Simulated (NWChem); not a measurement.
**H2O+ (SMILES [OH2+]): levels of theory compared**

Wanted: a comparison of 6 runs (UHF/3-21G, UHF/def2-SVP, UB3LYP/cc-pVTZ, UPBE0/def2-SVP, UB3LYP/6-31G*, UPBE/def2-SVP) of H2O+. 

Program for the calculation: NWChem 7.3.0.

**What is known from experiment.**

Rovibronic levels of the Ã⁺ state were measured by PFI-ZEKE photoelectron spectroscopy on a supersonic beam of water in rare gas [1]. Relative to the ground level of the cation, and with linear-molecule bending labels, the term values include 12493.9 ± 1.1 cm⁻¹ for an N = 1 level of Π(060), 13408.8 ± 1.1 cm⁻¹ for the 0₀₀ level of Σ(070) and 14334.4 ± 1.1 cm⁻¹ for the 1₁₁ level of Π(080), F₁ component [1]. These three agree within 1 cm⁻¹ with earlier experimental values tabulated in the same paper [1]. A level at 9920.5 ± 1.1 cm⁻¹ is assigned tentatively to 1₀₁ of Σ(030), from the only line observed and by analogy with Σ(070) [1]. All four levels contain several quanta of bending, so none of them gives the separation of the two potential minima; the matching calculation is one of rovibronic levels with Renner–Teller coupling, not a difference of static energies.

The geometry was retrieved by laser-induced electron diffraction (FT-LIED) on isolated molecules in a 3.2 µm laser field [2]. At 3.4 V/Å, Gaussian fits to the Fourier spectrum give an O–H distance of 1.24 ± 0.08 Å and an H–H distance of 2.04 ± 0.08 Å, from which the H–O–H angle is 111 ± 7° [2]. At 2.5, 3.1 and 3.8 V/Å the O–H distances are 1.14, 1.21 and 1.35 Å, with angles of 115, 117 and 109° [2]. The retrieved bond length rises with field, though the steps between neighbouring fields are comparable with the uncertainty quoted at 3.4 V/Å; the angles differ by little more than the uncertainty quoted at 3.4 V/Å. These are structures of the field-dressed cation: the usual field-free bond length is about 1.0 Å, so a calculation without the field should give a distinctly shorter bond.

Sources

[1] "High-resolution photoelectron-spectroscopic investigation of the H$_2$O$^+$ cation in its ${\mathrm {\tilde A^+}}$ electronic state" (2017, arXiv:1705.00974)
[2] "Imaging an isolated water molecule using a single electron wave packet" (2019, arXiv:1906.06998)

This is context; the session makes no direct comparison.

## (1) The structure to begin with

H2O+ has 3 atoms, charge +1, and is taken as a doublet. As SMILES, `[OH2+]`. The coordinates come from a GFN2-xTB relaxation.

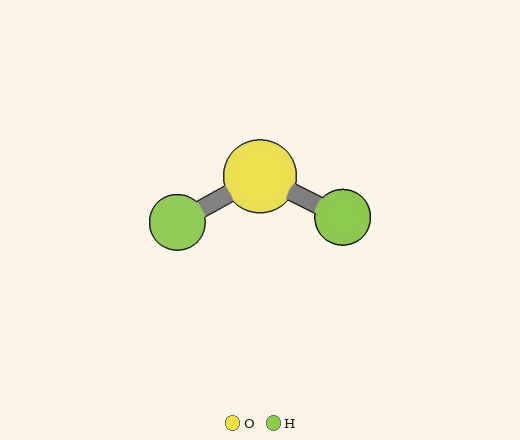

Viewed from a chosen angle; oxygen yellow, hydrogen green.

## (2) Energy and gradient at UHF/3-21G (run 1)

run.py

```python
from ase import Atoms
from ase.calculators.nwchem import NWChem

system = Atoms('OHH', positions=[
    [-0.257730, 0.170410, -0.119700],
    [0.490020, 0.658280, 0.340630],
    [-0.232290, -0.828700, -0.220940],
])

calc = NWChem(
    label='a',
    theory='scf',
    memory='2200 mb',
    basis='3-21G',
    basispar='spherical bse',
    charge=1,
    scf={'nopen': '1', 'uhf': None, 'thresh': '1e-08', 'maxiter': '80'},
)
system.calc = calc

forces = system.get_forces()
e = system.get_potential_energy()
print(f"E = {e:.6f} eV")
print("forces (eV/A):")
for s, f in zip(system.symbols, forces):
    print(f"{s:2s} {f[0]:10.5f} {f[1]:10.5f} {f[2]:10.5f}")
```

Launch:

```console
$ export ASE_NWCHEM_COMMAND="nwchem PREFIX.nwi > PREFIX.nwo"
$ python run.py
```

What it wrote:

```text
E = -2046.505402 eV
forces (eV/A):
O    -0.38510    0.25331   -0.17900
H     0.23711   -0.03558    0.12408
H     0.14799   -0.21767    0.05492
```

The calculator wrote a.nwi:

```
title "a"

permanent_dir a

scratch_dir a

start a

geometry units angstrom nocenter noautosym noautoz
  O  -2.5773000000000001e-01 1.7041000000000001e-01 -1.1970000000000000e-01
  H  4.9002000000000001e-01 6.5827999999999998e-01 3.4062999999999999e-01
  H  -2.3229000000000000e-01 -8.2869999999999999e-01 -2.2094000000000000e-01
end

charge 1

memory 2200 mb

basis spherical bse noprint
   * library 3-21G
end

scf
  nopen 1
  uhf
  thresh 1e-08
  maxiter 80
end

task scf gradient
```

a.nwo, shortened:

```text
[...]
      One electron energy =   -116.748455066747
[... 1 line left out ...]
 Nuclear repulsion energy =      8.731734109720
[... 25 lines left out ...]
          Final beta eigenvalues
[... 115 lines left out ...]
                     UHF Final Beta Molecular Orbital Analysis
[...]
  wavefunction    =   UHF
                         UHF ENERGY GRADIENTS
    atom               coordinates                        gradient
                 x          y          z           x          y          z
   1 O      -0.487039   0.322028  -0.226200    0.007489  -0.004926   0.003481
   2 H       0.926004   1.243969   0.643697   -0.004611   0.000692  -0.002413
   3 H      -0.438964  -1.566016  -0.417516   -0.002878   0.004233  -0.001068
[...]
```

It took 1.1 s on 1 thread of Intel Xeon Platinum 8488C (Sapphire Rapids), shared host; peak memory 0.1 GiB.

## (3) Energy and forces at UHF/def2-SVP (run 2)

h2o.nw

```
echo
start h2o
memory total 2200 mb
charge 1
geometry units bohr noautosym nocenter noautoz
   O   -0.48703911   0.32202823  -0.22620022
   H    0.92600360   1.24396891   0.64369741
   H   -0.43896448  -1.56601604  -0.41751609
end
basis "ao basis" spherical bse
   O library def2-SVP
   H library def2-SVP
end
scf
   nopen 1
   uhf
   thresh 1e-08
   maxiter 80
end
task scf gradient
```

Launch:

```console
$ nwchem h2o.nw > h2o.out
```

What it wrote:

```text
[...]
  functions       =    24
[...]
  wavefunction    = UHF
[...]
         Total SCF energy =    -75.562635253307
      One electron energy =   -117.304034818554
      Two electron energy =     33.009666085695
 Nuclear repulsion energy =      8.731733479551
                       Sz =      0.5000
                 Sz(Sz+1) =      0.7500
                      S^2 =      0.7572
[...]
                         UHF ENERGY GRADIENTS
    atom               coordinates                        gradient
                 x          y          z           x          y          z
   1 O      -0.487039   0.322028  -0.226200    0.000730  -0.000457   0.000342
   2 H       0.926004   1.243969   0.643697    0.007824   0.017101   0.006197
   3 H      -0.438964  -1.566016  -0.417516   -0.008554  -0.016643  -0.006539
[...]
```

Run time: 0.87 s. Hardware: 1 thread of Intel Xeon Platinum 8488C (Sapphire Rapids), shared host; peak memory 0.1 GiB.

Run 3 isn't shown in full; the table further down has it.

## (4) Energy and forces at UPBE0/def2-SVP (run 4)

job.nw

```
start job
memory stack 880 mb heap 220 mb global 1100 mb
charge 1

geometry units bohr noautosym nocenter noautoz
  O     -0.48703911     0.32202823    -0.22620022
  H      0.92600360     1.24396891     0.64369741
  H     -0.43896448    -1.56601604    -0.41751609
end

basis spherical bse
  * library def2-SVP
end

dft
  xc pbe0
  mult 2
  grid xfine
  convergence energy 1e-08
  iterations 100
  mulliken
  print low
end

task dft gradient
```

Launch:

```console
$ nwchem job.nw > job.out
```

What it wrote:

```text
[...]
 d= 0,ls=0.0,diis     1    -75.6784733403 -8.44D+01  2.33D-02  4.18D-01     0.4
[...]
 d= 0,ls=0.0,diis     8    -75.8268179622 -4.03D-10  4.23D-07  6.24D-11     3.0
[...]
         Total DFT energy =      -75.826817962220
      One electron energy =     -117.330040918434
           Coulomb energy =       41.633815859738
    Exchange-Corr. energy =       -8.862326383074
 Nuclear repulsion energy =        8.731733479551
[...]
      Total Density - Mulliken Population Analysis
     ---------------------------------------------
    Atom       Charge   Shell Charges
 -----------   ------   -------------------------------------------------------
    1 O    8     7.71   1.99  1.16  0.59  2.72  1.24  0.01
    2 H    1     0.65   0.57  0.01  0.07
    3 H    1     0.65   0.57  0.01  0.07
[...]
      <S2> =      0.7528 (Exact =     0.7500)
                         DFT ENERGY GRADIENTS
    atom               coordinates                        gradient
                 x          y          z           x          y          z
   1 O      -0.487039   0.322028  -0.226200    0.015298  -0.010089   0.007108
   2 H       0.926004   1.243969   0.643697   -0.005382   0.009726  -0.001789
   3 H      -0.438964  -1.566016  -0.417516   -0.009916   0.000362  -0.005318
 Task  times  cpu:        3.4s     wall:        3.4s
 Total times  cpu:        3.4s     wall:        3.4s
```

Wall time 4.2 s (1 thread of Intel Xeon Platinum 8488C (Sapphire Rapids), shared host); peak memory 0.12 GiB.

Run 5 isn't shown in full; the table further down has it.

## (5) Energy and gradient at UPBE/def2-SVP (run 6)

h2o.nw

```
START h2o
memory stack 880 mb heap 220 mb global 1100 mb
charge 1
GEOMETRY units angstrom noautosym nocenter noautoz
  O       -0.257730       0.170410      -0.119700
  H        0.490020       0.658280       0.340630
  H       -0.232290      -0.828700      -0.220940
END
BASIS spherical bse
  O library def2-SVP
  H library def2-SVP
END
DFT
  xc xpbe96 cpbe96
  mult 2
  grid xfine
  convergence energy 1e-08
  maxiter 100
  mulliken
END
TASK dft gradient
```

Launch:

```console
$ nwchem h2o.nw > h2o.out
```

What it wrote:

```text
[...]
          Wavefunction type:  spin polarized.
          No. of atoms     :     3
          No. of electrons :     9
[...]
          Charge           :     1
          Spin multiplicity:     2
[...]
          AO basis - number of functions:    24
[...]
              XC Information
              --------------
          PerdewBurkeErnzerhof Exchange Functional  1.000
            Perdew 1991 LDA Correlation Functional  1.000 local
           PerdewBurkeErnz. Correlation Functional  1.000 non-local
[...]
 d= 0,ls=0.0,diis     1    -75.6697558408 -8.44D+01  2.80D-02  4.31D-01     0.4
[...]
 d= 0,ls=0.0,diis     8    -75.8208590893 -1.24D-10  8.81D-09  1.07D-13     2.9
[...]
         Total DFT energy =      -75.820859089297
      One electron energy =     -117.311940985214
           Coulomb energy =       41.611873403858
    Exchange-Corr. energy =       -8.852525617661
 Nuclear repulsion energy =        8.731734109720
[...]
      Total Density - Mulliken Population Analysis
     ---------------------------------------------
    Atom       Charge   Shell Charges
 -----------   ------   -------------------------------------------------------
    1 O    8     7.69   1.99  1.16  0.59  2.72  1.21  0.01
    2 H    1     0.66   0.58  0.01  0.06
    3 H    1     0.66   0.58  0.01  0.06
[...]
      <S2> =      0.7522 (Exact =     0.7500)
[...]
  wavefunction    = open shell
                         DFT ENERGY GRADIENTS
    atom               coordinates                        gradient
                 x          y          z           x          y          z
   1 O      -0.487039   0.322028  -0.226200    0.023271  -0.015360   0.010811
   2 H       0.926004   1.243969   0.643697   -0.012660   0.005586  -0.006200
   3 H      -0.438964  -1.566016  -0.417516   -0.010611   0.009774  -0.004611
[...]
```

Run time: 4.2 s. Hardware: 1 thread of Intel Xeon Platinum 8488C (Sapphire Rapids), shared host; peak memory 0.12 GiB.

## (6) The series

```csv
run,level,iteration cap,module,energy (Eh),HOMO energy (eV),LUMO energy (eV),⟨S²⟩,wall time
1,UHF/3-21G,80,scf,-75.207687,-26.94,-7.81,0.756,1.1 s
2,UHF/def2-SVP,80,scf,-75.562635,-27.27,-8.17,0.757,0.87 s
3,UB3LYP/cc-pVTZ,100,dft,-75.997471,–,–,0.753,11 s
4,UPBE0/def2-SVP,100,dft,-75.826818,–,–,0.753,4.2 s
5,UB3LYP/6-31G* (spherical functions),100,dft,-75.954801,-21.86,-16.34,0.753,3.9 s
6,UPBE/def2-SVP,100,dft,-75.820859,-20.06,-17.87,0.752,4.2 s
```

## (7) What came out

| quantity | value |
| --- | --- |
| run 6: total energy | -75.82086 Eh |
| run 6: HOMO energy (highest over α and β) | -20.06 eV |
| run 6: LUMO energy (lowest over α and β) | -17.87 eV |
| run 6: ⟨S²⟩ | 0.752 |
| run 6: largest force on an atom | 1.538 eV/Å |

**Reading.** Totals of different functionals can't be ranked against each other. All runs together took 25 s, the longest 11 s.
